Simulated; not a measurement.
# Charge state +1 of Li_Al in Al2O3 (R-3c), part 2 of 2

How does the lattice of Al2O3 (R-3c) respond to Li_Al at charge +1, and which states lie at the filling edge? The model is a cell of 80 host atoms with 1 Al taken out and 1 Li put in.

Plane-wave PAW DFT, PBEsol; relaxation and single points of a defect supercell at fixed charge in a uniform background.

So far: Starting point; Geometry, PBEsol.

## (3) Single point

Level of this step: plane-wave PAW DFT, PBEsol; single point of a charged defect supercell on the structure relaxed with PBEsol; PAW set soft_1.

Defect states can disperse in a cell of this size, so the energy is taken again at a 2×2×2 shifted mesh, on the relaxed structure. This run also reports how far each state near the gap is spread, and the spin density at the nuclei.

The sampling is now a 2×2×2 shifted mesh.

qp1_M1.point/input.yaml

```yaml
crystal:
  checkpoint: "../qp1_M1.relax.run"
  host: checkpoint
total_charge: 1
basis:
  ecutwfc: 420
  xc_grid: 2
hamiltonian:
  xc: pbesol
  pseudopotentials: { kind: paw, paw: { folder: soft_1 }, xc_functional: pbe }
kpoints:
  mp_grid: { grid: [2, 2, 2], shift: [0.5, 0.5, 0.5] }
magnetization:
  spin_polarized: true
  initial_magnetization: 1
  spin_locking: { lock_magnetization: hard }
scf:
  occupations: { method: fermi_dirac, width: 0.01 }
  max_iter: 60
output:
  forces: true
  eigenvalues: true
  charged_corrections:
    epsilon: [3.29, 3.29, 3.26]
    static_epsilon: [9.66, 9.66, 11.75]
    defect_position: [0.426023, 0.426023, 0.426023]
  eigenstates: { localisation: true }
  populations: true
  efg: {}
checkpoint:
  read: "../qp1_M1.relax.run"
  write: "../qp1_M1.point.run"
  compress: false
  write_wavefunctions: false
  write_every: 100000
```

Command:

```bash
> dft run input.yaml --threads 4 --pin off --max-ram 7536MiB --backend cpu --events-out ev --progress --plain --runs-dir out
```

Numbers of over 12 decimals in the logs are rounded to 6 here.

Log:

```text
[...]
crystal.checkpoint: the structure is that of <dir>, a `relax` run, at its step 9: its result, under pbesol at a charge of 1 e; 80 atoms read, 0 with a starting moment; crystal.structure_sha256 for this input is
[...]
Crystal: 80 atoms, lattice volume = 684.717 Å³
Basis set: ecut = 420 eV, 13355 PW (Γ), exchange–correlation on 144×144×144 points (8 copies of the dense FFT grid, shifted against one another)
Bands: 272, of which v1, the nominal top of the filled ones, is band 192 counted from 1 (191 counted from 0)
Symmetry: 1 space group operations
[...]
k-points: 4 of 8 (time reversal used)
[...]
Stability of the state it starts from, as read at its close in the collinear treatment: not read negative (Ritz values of 1 − χ₀K, real part plus size of imaginary part, from 0.33 to 0.45, by its mixing steps under no symmetry); [...]
Starting moments: Σ|m| = 1 μB on 80 of 80 sites; this step starts from the density that it was given
[...]
iter 1 solved again at ethr=2.30e-5 eV; its pass at ethr=3.10e-3 eV (dr2=8.79e-2 eV) is discarded
[...]
SCF iter  26: F=-43509.634613 eV  HF=-43509.634613 eV  |F-HF|=4.66e-10  |Δ(HF+E_count)|=   2.12e-9  Δρ=5.01e-7 (↑5.01e-7 ↓4.44e-7)  dr2=1.35e-9  dr2_m=1.02e-9  M=1.000 μB ∫|m|=2.022 μB  ethr=5.97e-12  ⟨swp⟩=3.0  Hψ=3819  notcnv=0
SCF 1 converged in 26 iterations: F = -43509.634613 eV  dr2 = 1.35e-9
[...]
SCF converged after 26 iterations
[...]
Magnetization: 1.0000 μB (192.0000 up, 191.0000 down)
Absolute magnetization: 2.0334 μB (∫|ρ↑−ρ↓|, with the PAW one-centre terms)
[...]
Per-site moments (μB) at R_I (Å): [(-0.00177565, 0.778435), (-0.00160323, 0.793418), (-7.910695638296196e-5, 0.767823), [... 77 left out ...]
Free energy (F): -43509.634613 eV
[...]
Internal energy: -43509.626616 eV  (E = F + TS)
E sigma→0 (E₀):  -43509.630615 eV
Entropy (-TS):   -0.007997 eV (-0.100 meV/atom)
Fermi energy:    7.321111 (↑ 7.321111, ↓ 7.304869) eV
[...]
--- Forces (eV/Å), atoms counted from 1 ---
  atom   1  Al     0.04529162    -0.00999248     0.03714662
  atom   2  Li    -0.05010426     0.01007832     0.05248183
  [... 15 atoms left out ...]
  atom  18  O      0.05455156    -0.04457031    -0.03568495
  [... 1 atom left out ...]
  atom  20  O      0.08273965    -0.01998787     0.03793813
  [... 4 atoms left out ...]
  atom  25  O     -0.03105645     0.00905589    -0.02897572
  atom  26  O      0.07336867    -0.05007536    -0.02701346
  [... 6 atoms left out ...]
  atom  33  Al     0.01858959    -0.05307450     0.05987538
  [... 13 atoms left out ...]
  atom  47  O      0.03841024     0.02193595    -0.04460291
  [... 1 atom left out ...]
  atom  49  O     -0.02639452    -0.00810796     0.03643448
  [... 3 atoms left out ...]
  atom  53  Al     0.02756690     0.06514230     0.01578607
  [... 27 atoms left out ...]
  max |Σ_I F_I| component: 3.85e-6 eV/Å
--- PAW observables at the nuclei: V_zz in 10²¹ V/m², potentials from the cell's mean, atoms counted from 1 ---
  atom   1  Al V_zz =    +0.402010   η = 0.0824   by run symmetry: allowed
            electrostatic potential = -1231.397604 V   contact ρ = 10081.474632 e/Å³   contact ρ_s (e/Å³): all electrons -0.092211, valence -0.093756
  atom   2  Li V_zz =    +0.055376   η = 0.8081   by run symmetry: allowed
[...]
atom  18  O  V_zz =    -2.337426   η = 0.8390   by run symmetry: allowed
[...]
atom  20  O  V_zz =    -2.260169   η = 0.8070   by run symmetry: allowed
[...]
atom  25  O  V_zz =    +2.994431   η = 0.9702   by run symmetry: allowed
[...]
atom  26  O  V_zz =    +4.157782   η = 0.6605   by run symmetry: allowed
[...]
atom  33  Al V_zz =    +0.401122   η = 0.9540   by run symmetry: allowed
[...]
atom  47  O  V_zz =    -2.389958   η = 0.7577   by run symmetry: allowed
[...]
atom  49  O  V_zz =    -2.518000   η = 0.8730   by run symmetry: allowed
[...]
atom  53  Al V_zz =    +0.388497   η = 0.8702   by run symmetry: allowed
[...]
F Makov-Payne    = n/a  (the rows are of the electrons' constant alone; dft place-levels tells what screens the charge)
[...]
--- Band table (eV; the first three rows and the last of 8) ---
[...]
[... further k-points left out ...]
--- Löwdin populations: 80 sites ---
  site symbol       q [e]    m [muB]
     0     Al      1.7648    -0.0117
     1     Li      2.1667    -0.0006
  [... 15 atoms left out ...]
    17      O      6.6987     0.2471
  [... 1 atom left out ...]
    19      O      6.7465    -0.0645
  [... 4 atoms left out ...]
    24      O      6.6908     0.2653
    25      O      6.7116    -0.2129
  [... 6 atoms left out ...]
    32     Al      1.7544    -0.0045
  [... 13 atoms left out ...]
    46      O      6.7037     0.2420
  [... 1 atom left out ...]
    48      O      6.7515     0.0919
  [... 3 atoms left out ...]
    52     Al      1.7563    -0.0067
  [... 27 atoms left out ...]
  spilling = 0.007741 (of n_electrons = 383.000000)
```

The job ended after 4.2 min (4 threads of Arm Neoverse V1, shared host; peak memory 3.9 GiB; 15 min of CPU time).

Under PBEsol at a 2×2×2 shifted mesh the largest force component on this structure is 0.17 eV/Å, so it isn't at rest in these settings.

From eigenstates.tsv, first k-point; energies on the run's zero. The participation number counts the atoms that a state is spread over, of 80; bands count from 0.

| spin | band | energy (eV) | occupation | participation | largest share on | share |
| --- | --- | --- | --- | --- | --- | --- |
| down | 185 | 7.042 | 1.00 | 43.3 | O60 | 0.04 |
| down | 186 | 7.074 | 1.00 | 36.8 | O20 | 0.08 |
| down | 187 | 7.104 | 1.00 | 35.2 | O49 | 0.09 |
| down | 188 | 7.222 | 1.00 | 22.8 | O47 | 0.14 |
| down | 189 | 7.238 | 1.00 | 18.7 | O25 | 0.16 |
| down | 190 | 7.287 | 0.86 | 21.7 | O49 | 0.13 |
| down | 191 | 7.362 | 0.00 | 22.4 | O25 | 0.13 |
| down | 192 | 7.413 | 0.00 | 17.3 | O47 | 0.12 |
| down | 193 | 13.772 | 0.00 | 78.5 | O68 | 0.02 |
| down | 194 | 15.235 | 0.00 | 78.1 | O15 | 0.02 |
| down | 195 | 16.260 | 0.00 | 66.0 | Al12 | 0.02 |
| up | 186 | 7.037 | 1.00 | 46.0 | O49 | 0.04 |
| up | 187 | 7.049 | 1.00 | 40.7 | O17 | 0.05 |
| up | 188 | 7.072 | 1.00 | 40.3 | O49 | 0.06 |
| up | 189 | 7.135 | 1.00 | 34.8 | O20 | 0.08 |
| up | 190 | 7.154 | 1.00 | 41.8 | O47 | 0.05 |
| up | 191 | 7.322 | 0.49 | 17.4 | O49 | 0.16 |
| up | 192 | 7.417 | 0.00 | 9.5 | O26 | 0.24 |
| up | 193 | 13.758 | 0.00 | 78.5 | O68 | 0.01 |
| up | 194 | 15.219 | 0.00 | 78.2 | O48 | 0.02 |
| up | 195 | 16.247 | 0.00 | 66.0 | Al42 | 0.02 |
| up | 196 | 16.427 | 0.00 | 59.0 | O16 | 0.03 |

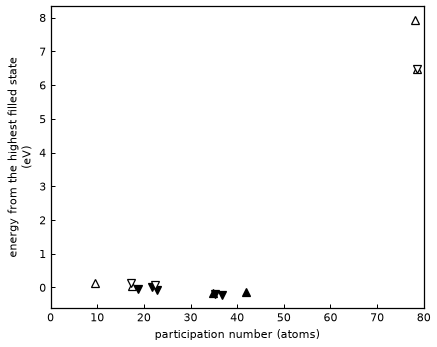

States next to the filling edge at the first k-point: energy against spread. Filled marks are occupied, open marks empty; triangles up and down are the spins.

Valence electrons by atom (Löwdin), nearest atoms first, with the excess over far atoms of the same element, which can also hold differences between inequivalent host sites (the log counts sites from 0):

| atom | distance from the centre (Å) | electrons | excess |
| --- | --- | --- | --- |
| Li2 | 0.10 | 2.167 | - |
| O20 | 1.97 | 6.746 | -0.009 |
| O49 | 1.98 | 6.751 | -0.004 |
| O26 | 2.00 | 6.712 | -0.043 |
| O18 | 2.08 | 6.699 | -0.056 |
| O47 | 2.08 | 6.704 | -0.051 |
| O25 | 2.09 | 6.691 | -0.064 |
| Al1 | 2.61 | 1.765 | 0.028 |

The largest moments in the atoms' spheres: O25 0.21, O18 0.20, O47 0.19, O26 -0.17, O79 -0.08, O66 0.07 μB.

Contact couplings A = (2/3) μ0 ge μB gN μN ρs / (2S h), for each element's most abundant magnetic isotope:

| atom | isotope | distance from the centre (Å) | contact spin density (e/Å³) | A (MHz) |
| --- | --- | --- | --- | --- |
| Al1 | 27Al | 2.61 | -0.0922 | -15.9 |
| Al24 | 27Al | 3.53 | -0.0715 | -12.3 |
| Al44 | 27Al | 3.53 | -0.0679 | -11.7 |
| Al14 | 27Al | 3.53 | -0.0654 | -11.3 |
| O25 | 17O | 2.09 | 0.113 | -10.1 |
| Al53 | 27Al | 2.75 | -0.0544 | -9.4 |
| O47 | 17O | 2.08 | 0.102 | -9.1 |
| O18 | 17O | 2.08 | 0.0958 | -8.6 |
| Al64 | 27Al | 3.52 | 0.0410 | 7.1 |
| Al21 | 27Al | 3.25 | 0.0402 | 6.9 |

From the caveats of place-levels on the PBEsol run of this state at a 2×2×2 shifted mesh, each cut to its opening words:

- charge +1 (1 μB): it parts from the run at its places by a charge that spreads by about 2.5 Å along one vector (1.4 Å or more is wide), by its potential at epsilon [3.29, 3.29, [...]
- charge +1 (1 μB): its displacements don't fall off away from the defect: farther atoms stand 0.013 Å off the host's places
- charge +1 (1 μB): its moments are held at its close (magnetization.spin_locking), by a field of 0.008 eV a Bohr magneton, and its energy and levels are of the state that this [...]

## (4) Results

```yaml
charge: +1
total_moment: 1.00 μB, locked in the input
energy_over_the_lowest_state_of_this_charge_uncorrected: 0.05 eV
energy_gained_in_the_first_finished_relaxation_of_this_state_as_set_up: 2.38 eV, from the randomly displaced start
largest_displacement_from_the_ideal_sites: 0.14 Å
neighbours_of_li2: O 1.92, O 1.94, O 1.97, O 2.14, O 2.14, O 2.17 Å
move_of_li2_off_its_site: 0.09 Å
states_at_the_filling_edge: filled in part
largest_moment_in_an_atom_s_sphere: 0.21 μB on O25; 2 others come within a tenth of that
```

At charge +1 the cell relaxes by 2.38 eV from its start (a figure that depends in part on that start) in its first finished relaxation; after the last one (PBEsol) atoms stand up to 0.14 Å from the ideal sites. place-levels (PBEsol) holds charge +1 at 3 μB (lowest) and 1 μB (0.05 eV over the lowest), and puts (+1/0) at 0.00 eV (with band filling) above the valence top, with a gap of 6.04 eV. Another run of this charge, with another spin or start, lies 0.05 eV lower under PBEsol at a 2×2×2 shifted mesh, a margin that sampling or further relaxation can turn. The energy fell by 2.380 eV from the randomly displaced start; against the sites as typed, O26 ends farthest off, by 0.14 Å, once the mean shift is taken out. Under PBEsol at a 2×2×2 shifted mesh, some levels at the filling edge are filled in part, under a smearing of 0.01 eV. Limits: PBEsol makes the gap too small and tends to spread out bound carriers; force components of up to 0.17 eV/Å remain in a run at the final settings.

[Logs are printed without paths, hosts, clocks, repeated set-up lines and the standing remarks that a program may print on its own settings, such as how far it seeks lower states.]

[Hosts, paths, dates, database ids (printed as entryN), source tags and the programs' standing remarks are cut or masked in the printed files.]

[A defect's name tells the site on which it was built; relaxed atoms can leave that site.]

[For some hosts the program warned that the k-mesh of the response run may be too coarse for force constants and the static dielectric constant; such warnings are not shown here.]
